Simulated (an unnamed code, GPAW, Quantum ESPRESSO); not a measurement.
# Angle-resolved view of the (001) face of CrPdO2 (12-atom slab), part 6 of 6

Wanted: the bands by layer, the work function or ionisation potential, and valence spectra of the (001) face of CrPdO2 (12-atom slab).

From the literature, measured:
- Band energy, occupied Cr-derived shoulder (S-Cr), magnitude below the Fermi level, CrO2-terminated region: 0.5 eV (micro-ARPES, 110 eV photons; flux-grown single crystal cleaved in situ; 40 K; Broad shoulder, not a resolved peak, in k-integrated spectrum of self-doped CrO2-terminated surface; Cr character is attributed). “Avoided metallicity in a hole-doped Mott insulator on a triangular lattice”, 2024, pmc:11405841.
- Band energy, occupied Cr-derived surface state (S-Cr) peak against Fermi level, CrO2-terminated surface: -0.44 eV (ARPES, 110 eV, peak fit; single crystal cleaved in situ, CrO2 termination; 40 K; Weak shoulder extracted by multi-component peak fit; hole-doped surface with short-range order; STM gives -0.43 eV). “Avoided metallicity in a hole-doped Mott insulator on a triangular lattice”, 2023, arxiv:2311.17139.
- Band energy, binding energy below Fermi level of hole band b4 centered at M (surface state): 0.2 eV (ARPES, 55 eV photons; flux-grown single crystal cleaved in situ; 10 K; Approximate position of surface-related hole bands, which vanish on temperature cycling; not a bulk band). “Electronic Structure of the Metallic Antiferromagnet PdCrO2 Measured by Angle-Resolved Photoemission Spectroscopy”, 2013, arxiv:1309.1374.

unnamed code, Quantum ESPRESSO 7.5 and GPAW 26.7.0; DFT, PBEsol+U, plane-wave PAW, default files, scalar-relativistic.

So far. Step 2 (The crystal that the slab is cut from): This run is spin-polarised, with a net moment of 2.87 μB a cell. Step 4 (Layer-resolved bands, DOS and potential): The largest force component on a free atom is 0.021 eV/Å, so the atoms are at rest for these settings too. At the Fermi level the DOS is 3.40 states/eV a cell, and on the broadened curves Pd 4d holds 40 % of the total there.

**9. GPAW: core holes**

Level of this step: DFT, PBEsol+U, PAW datasets of GPAW, plane waves, scalar-relativistic (GPAW).

System of this step: CrPdO2. The cell holds 48 atoms: 12 Pd, 24 O and 12 Cr. Cell: a = 5.888 Å, b = 5.888 Å, c = 32.048 Å, α = 90.0°, β = 90.0°, γ = 120.0°. It derives from CrPdO2. How the cell was made: stoichiometric; faces unlike. Regions: L1, 4 atoms (4 Pd); L2, 4 atoms (4 O); L3, 4 atoms (4 Cr); in, 8 atoms (4 O and 4 Cr); rest, 28 atoms (16 O, 8 Pd and 4 Cr). Vacuum lies along c.

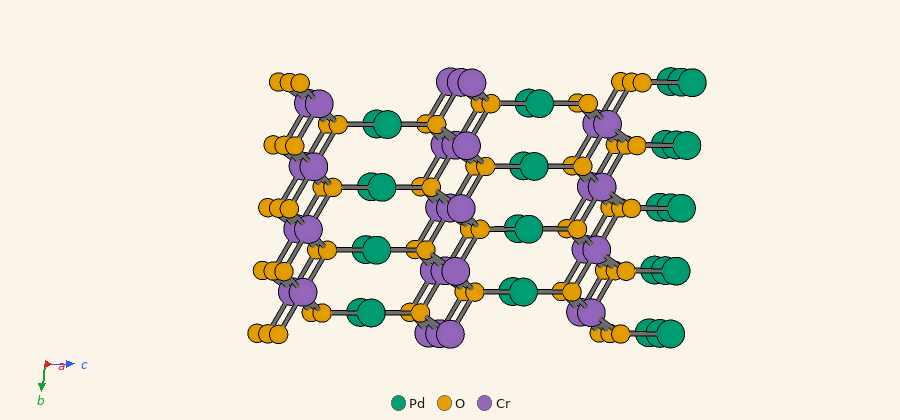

The cell of this step (palladium teal, oxygen orange, chromium purple). Bonds to atoms that aren't drawn are left out. 1×2×1 cells are drawn. Some periodic images of atoms are drawn too.

Core holes in GPAW use datasets generated with one core electron removed, a separate route to the same levels.

Contents of run.py:

```python
import json
import numpy as np
from ase import Atoms
from ase.parallel import paropen
from gpaw import GPAW, PW, FermiDirac, Mixer, MixerDif, setup_paths

setup_paths.insert(0, '.')
atoms = Atoms(['Pd', 'Pd', 'Pd', 'Pd', 'O', 'O', 'O', 'O', 'Cr', 'Cr', 'Cr', 'Cr', 'O', 'O', 'O', 'O', 'Pd', 'Pd', 'Pd', 'Pd', 'O', 'O', 'O', 'O', 'Cr', 'Cr', 'Cr', 'Cr', 'O', 'O', 'O', 'O', 'Pd', 'Pd', 'Pd', 'Pd', 'O', 'O', 'O', 'O', 'Cr', 'Cr', 'Cr', 'Cr', 'O', 'O', 'O', 'O'],
              cell=[[5.888225, 0.0, 0.0], [-2.944113, 5.099353, 0.0], [0.0, 0.0, 32.047848]],
              scaled_positions=[[-0.0, -0.0, 0.749544], [-0.0, 0.5, 0.749544], [0.5, -0.0, 0.749544], [0.5, 0.5, 0.749544], [-0.0, -0.0, 0.685912], [-0.0, 0.5, 0.685912], [0.5, -0.0, 0.685912], [0.5, 0.5, 0.685912], [0.166667, 0.333333, 0.655233], [0.166667, 0.833333, 0.655233], [0.666667, 0.333333, 0.655233], [0.666667, 0.833333, 0.655233], [0.333333, 0.166667, 0.623784], [0.333333, 0.666667, 0.623784], [0.833333, 0.166667, 0.623784], [0.833333, 0.666667, 0.623784], [0.333333, 0.166667, 0.561843], [0.333333, 0.666667, 0.561843], [0.833333, 0.166667, 0.561843], [0.833333, 0.666667, 0.561843], [0.333333, 0.166667, 0.499921], [0.333333, 0.666667, 0.499921], [0.833333, 0.166667, 0.499921], [0.833333, 0.666667, 0.499921], [0.0, -0.0, 0.468637], [0.0, 0.5, 0.468637], [0.5, -0.0, 0.468637], [0.5, 0.5, 0.468637], [0.166667, 0.333333, 0.437452], [0.166667, 0.833333, 0.437452], [0.666667, 0.333333, 0.437452], [0.666667, 0.833333, 0.437452], [0.166667, 0.333333, 0.374723], [0.166667, 0.833333, 0.374723], [0.666667, 0.333333, 0.374723], [0.666667, 0.833333, 0.374723], [0.166667, 0.333333, 0.311993], [0.166667, 0.833333, 0.311993], [0.666667, 0.333333, 0.311993], [0.666667, 0.833333, 0.311993], [0.333333, 0.166667, 0.28081], [0.333333, 0.666667, 0.28081], [0.833333, 0.166667, 0.28081], [0.833333, 0.666667, 0.28081], [0.0, 0.0, 0.249627], [0.0, 0.5, 0.249627], [0.5, 0.0, 0.249627], [0.5, 0.5, 0.249627]],
              pbc=(True, True, False),
              magmoms=[0.0, 0.0, 0.0, 0.0, 0.0, 0.0, 0.0, 0.0, 3.0, 3.0, 3.0, 3.0, 0.0, 0.0, 0.0, 0.0, 0.0, 0.0, 0.0, 0.0, 0.0, 0.0, 0.0, 0.0, 3.0, 3.0, 3.0, 3.0, 0.0, 0.0, 0.0, 0.0, 0.0, 0.0, 0.0, 0.0, 0.0, 0.0, 0.0, 0.0, 3.0, 3.0, 3.0, 3.0, 0.0, 0.0, 0.0, 0.0])
params = dict(mode=PW(500),
              xc='PBEsol',
              kpts={'size': (6, 6, 1), 'gamma': True},
              occupations=FermiDirac(0.05),
              nbands=-11,
              maxiter=200,
              txt='gs.txt',
              mixer=MixerDif(0.05, 8, 80),
              poissonsolver={'dipolelayer': 'xy'},
              setups={'Cr': ':d,3.7'})
atoms.calc = calc = GPAW(**params)
atoms.get_potential_energy()
ef = calc.get_fermi_level()
nk, ns = len(calc.get_ibz_k_points()), calc.get_number_of_spins()
out = dict(free=atoms.get_potential_energy(force_consistent=True), ef=ef, nel=calc.get_number_of_electrons(), cell=atoms.cell[:], frac=atoms.get_scaled_positions(wrap=False),
           eig=[[calc.get_eigenvalues(k, s) for k in range(nk)] for s in range(ns)], forces=atoms.get_forces(apply_constraint=False), moments=atoms.get_magnetic_moments())
out['v'] = calc.get_electrostatic_potential().mean(axis=(0, 1))
out['site_potential'] = calc.get_atomic_electrostatic_potentials()
e0 = out['free'] + calc.get_reference_energy()
out['levels'] = {}
for i in [0, 4, 8, 20, 24]:
    hole = atoms.copy()
    hole.calc = GPAW(**{**params, 'charge': -1, 'txt': f'hole{i}.txt', 'setups': {**params.get('setups', {}), i: 'hole' + params.get('setups', {}).get(atoms[i].symbol, '')}})
    out['levels'][i] = hole.get_potential_energy(force_consistent=True) + hole.calc.get_reference_energy() - e0
    with paropen('out.json', 'w') as f:
        json.dump(out, f, default=lambda a: a.tolist())
```

On the command line:

```bash
gpaw-setup -f PBEsol Pd > setup.log
gpaw-setup -f PBEsol O > setup.log
gpaw-setup -f PBEsol Cr > setup.log
gpaw-setup -f PBEsol --core-hole=3d,1.0 --name=hole Pd > setup.log
gpaw-setup -f PBEsol --core-hole=1s,1.0 --name=hole O > setup.log
gpaw-setup -f PBEsol --core-hole=2p,1.0 --name=hole Cr > setup.log
OMP_NUM_THREADS=1 mpirun -n 4 gpaw python run.py > run.log
```

Numbers of over 12 decimals in the logs are rounded to 6 here.

The program printed:

```text
__  _  _
 | _ |_)|_||  |
 |__||  | ||/\| - 26.7.0

units:  Angstrom and eV
cores:  4
OpenMP: True

Versions:

Paths:

Git-hashes:

OMP_NUM_THREADS: 1

Environment variables:
  GPAW_CPUPY:          False
  GPAW_DEBUG:          False
  GPAW_MPI_BACKEND:    cgpaw
  GPAW_MPI_OPTIONS:    None
  GPAW_NO_C_EXTENSION: False
  GPAW_NO_GPU_MPI:     False
  GPAW_TRACE:          False
  GPAW_USE_GPUS:       False

Input parameters:
  mode=PW(ecut=500.0),
  kpts=MonkhorstPack(size=(6, 6, 1), gamma=True),
  maxiter=200,
  mixer=Pulay(name='pulay', nmaxold=8, beta=0.05, weight=80, sigma=0.015, g_ss=None),
  nbands=-11,
  occupations=Occupations(name='fermi-dirac', width=0.05, fixmagmom=False),
  poissonsolver=PoissonSolver(dipolelayer='xy'),
  setups={'Cr': ':d,3.7'},
  xc=XC(name='PBEsol')

Diagonalizing LCAO Hamiltonian
Converting LCAO to pw mode

         Pd     Pd
           Pd     Pd
         OCr    OCr

           OCr    OCr

               O      O
             Pd     Pd
               Pd     Pd
             O      O

         Cr    OCr    O

           Cr     Cr
          Pd     Pd
            Pd     Pd
          O      O

            OCr    OCr

         O     Cr     Cr
           O      O

Atoms  # Å, Bohr magnetons
|    | symbol |         x |        y |         z |    initial magnetic moments |
|----|--------|-----------|----------|-----------|-----------------------------|
|  0 |     Pd |  0.000000 | 0.000000 | 24.021272 | ( 0.0000,  0.0000,  0.0000) |
|  1 |     Pd | -1.472057 | 2.549676 | 24.021272 | ( 0.0000,  0.0000,  0.0000) |
|  2 |     Pd |  2.944113 | 0.000000 | 24.021272 | ( 0.0000,  0.0000,  0.0000) |
[...]
|  4 |      O |  0.000000 | 0.000000 | 21.982004 | ( 0.0000,  0.0000,  0.0000) |
|  5 |      O | -1.472057 | 2.549676 | 21.982004 | ( 0.0000,  0.0000,  0.0000) |
|  6 |      O |  2.944113 | 0.000000 | 21.982004 | ( 0.0000,  0.0000,  0.0000) |
[...]
|  8 |     Cr |  0.000003 | 1.699783 | 20.998808 | ( 0.0000,  0.0000,  3.0000) |
|  9 |     Cr | -1.472054 | 4.249459 | 20.998808 | ( 0.0000,  0.0000,  3.0000) |
| 10 |     Cr |  2.944115 | 1.699783 | 20.998808 | ( 0.0000,  0.0000,  3.0000) |
[...]
| 34 |     Pd |  2.944115 | 1.699783 | 12.009066 | ( 0.0000,  0.0000,  0.0000) |
| 35 |     Pd |  1.472059 | 4.249459 | 12.009066 | ( 0.0000,  0.0000,  0.0000) |
[...]
| 42 |     Cr |  4.416166 | 0.849894 |  8.999356 | ( 0.0000,  0.0000,  3.0000) |
| 43 |     Cr |  2.944109 | 3.399570 |  8.999356 | ( 0.0000,  0.0000,  3.0000) |
[...]
| 46 |      O |  2.944113 | 0.000000 |  8.000008 | ( 0.0000,  0.0000,  0.0000) |
| 47 |      O |  1.472056 | 2.549676 |  8.000008 | ( 0.0000,  0.0000,  0.0000) |

Unit cell  # Å
| periodic |         x |        y |         z |   lengths |     angles |
|----------|-----------|----------|-----------|-----------|------------|
[...]
species:
  Pd:
    name:    Palladium
    Z:       46.0
    valence: 16
    core:    30
    charge:  0.0  # [|e|]
    compensation charges:
      type: gauss
      rc: 0.38  # [Å]
      lmax: 2
    cutoffs:
      filter: 2.38  # [Å]
      core: 2.28  # [Å]
    projectors
    | kind |    occ | energy [eV] | rcut [Å] |
    |------|--------|-------------|----------|
    |   5s |  0.000 |      -3.290 |    1.228 |
    |   4p |  6.000 |     -51.151 |    1.360 |
    |   5p |  0.000 |      -0.235 |    1.360 |
    |   4d | 10.000 |      -4.049 |    1.228 |
    |    s |        |      23.922 |    1.228 |
    |    d |        |      23.162 |    1.228 |

    Using partial waves for Pd as LCAO basis

  O:
    name:    Oxygen
    Z:       8.0
    valence: 6
    core:    2
    charge:  0.0  # [|e|]
    compensation charges:
      type: gauss
      rc: 0.21  # [Å]
      lmax: 2
    cutoffs:
      filter: 1.17  # [Å]
      core: 0.83  # [Å]
    projectors
    | kind |    occ | energy [eV] | rcut [Å] |
    |------|--------|-------------|----------|
    |   2s |  2.000 |     -23.808 |    0.688 |
    |   2p |  4.000 |      -8.972 |    0.598 |
    |    s |        |       3.404 |    0.688 |
    |    p |        |      18.239 |    0.598 |
    |    d |        |       0.000 |    0.619 |

    Using partial waves for O as LCAO basis

  Cr:
    name:    Chromium
    Z:       24.0
    valence: 6
    core:    18
    charge:  0.0  # [|e|]
    Hubbard: {U: 3.7,  # eV
              l: 2,
              scale: True}
    compensation charges:
      type: gauss
      rc: 0.35  # [Å]
      lmax: 2
    cutoffs:
      filter: 2.14  # [Å]
      core: 3.04  # [Å]
    projectors
    | kind |    occ | energy [eV] | rcut [Å] |
    |------|--------|-------------|----------|
    |   4s |  1.000 |      -4.015 |    1.164 |
    |   4p |  0.000 |      -0.955 |    1.217 |
    |   3d |  5.000 |      -2.928 |    1.111 |
    |    s |        |      23.196 |    1.164 |
    |    p |        |      26.257 |    1.217 |
    |    d |        |      24.283 |    1.111 |

    Using partial waves for Cr as LCAO basis

Reference energy: -2037379.898035  # eV

eigensolver:
  PPCG
  Converge bands: occupied
  niter=2

density mixing:
  Pulay-Mixer
  Linear mixing parameters: 0.05
  Old densities: 8
  Fourier metric: weight=80, sigma=0.015

occupation numbers:
  Fermi-Dirac:
    width: 0.0500  # eV

<gpaw.new.pw.poisson.DipoleLayerPWPoissonSolver object at 0x40af1c327e90>
xc functional:
  name: PBEsol with 2 nearest neighbor stencil

convergence criteria:
- Maximum [total energy] change in last 3 cyles: 0.0005 eV / valence electron
- Maximum integral of absolute [dens]ity change: 0.0001 electrons / valence electron
- Maximum integral of absolute [eigenst]ate change: 4e-08 eV^2 / valence electron
maximum number of iterations: 200

SCF iterations
|iter     |      energy | eigst |  dens |  magmom |
|---------|-------------|-------|-------|---------|
|iter:   1| -546.869324 | +0.66 |       | +35.7977|
|iter:   2|-3991.253081 | +2.98 | -0.41 | +35.1896|
|iter:   3|-1388.025676 | +3.24 | -0.29 | +34.6266|
|iter:   4| -481.859476 | +2.42 | -0.45 | +34.5838|
|iter:   5| -905.914510 | +2.25 | -0.46 | +33.6884|
|iter:   6| -588.282252 | +1.58 | -0.42 | +33.3780|
|iter:   7| -366.804470 | +1.18 | -0.51 | +32.8974|
|iter:   8| -369.508770 | +0.59 | -0.72 | +32.9697|
|iter:   9| -410.799290 | +0.08 | -0.73 | +33.2776|
```

The run was cut off at its time limit.

**10. Results**

```
work function                                                                 : 4.71 eV (other face 8.06 eV)
Pd 4d centre of the filled part above −10 eV, from the plotted curve, layer 1 : -1.94 eV
Cr 3d centre of the filled part above −10 eV, from the plotted curve, layer 3 : -3.83 eV
```

In words: The Fermi level of the (001) face of CrPdO2 (12-atom slab) lies 4.71 eV (other face 8.06 eV) below the vacuum. Only the strongest levels a point were stored, too few to count surface states. At 21.2 eV the valence spectrum has its highest listed peaks within 10.8 eV at 1.3 eV (Pd 4d) and 4.5 eV (O 2p). At 1486.7 eV the valence spectrum has its highest listed peak within 13 eV at 1.2 eV (Pd 4d). The shell named is the one with most of the intensity, cross sections included, not always the one with most states there. In the main run, from 1486.7 eV towards hard X-rays the O 2s share grows by 25 points, as its cross section falls more slowly with photon energy than those of the shells it gains on. No difference from the measured values is worked out, since they weren't matched one to one with these outputs. The state is magnetic, reached from one typed start. Spin–orbit coupling is left out, which matters for the heavy atoms here. The program warns of density or levels in the vacuum in some of these runs, so vacuum levels and energy differences can be a little off.

[Logs are printed without paths, hosts, clocks, repeated set-up lines and the standing remarks that a program may print on its own settings, such as how far it seeks lower states.]

[Hosts, paths, dates, database ids (printed as entryN), source tags and the programs' standing remarks are cut or masked in the printed files.]

[Maps of the electrostatic potential energy from the unnamed code leave out the sawtooth potential of an applied field or a dipole correction, so their vacuum need not be flat; work functions include it.]
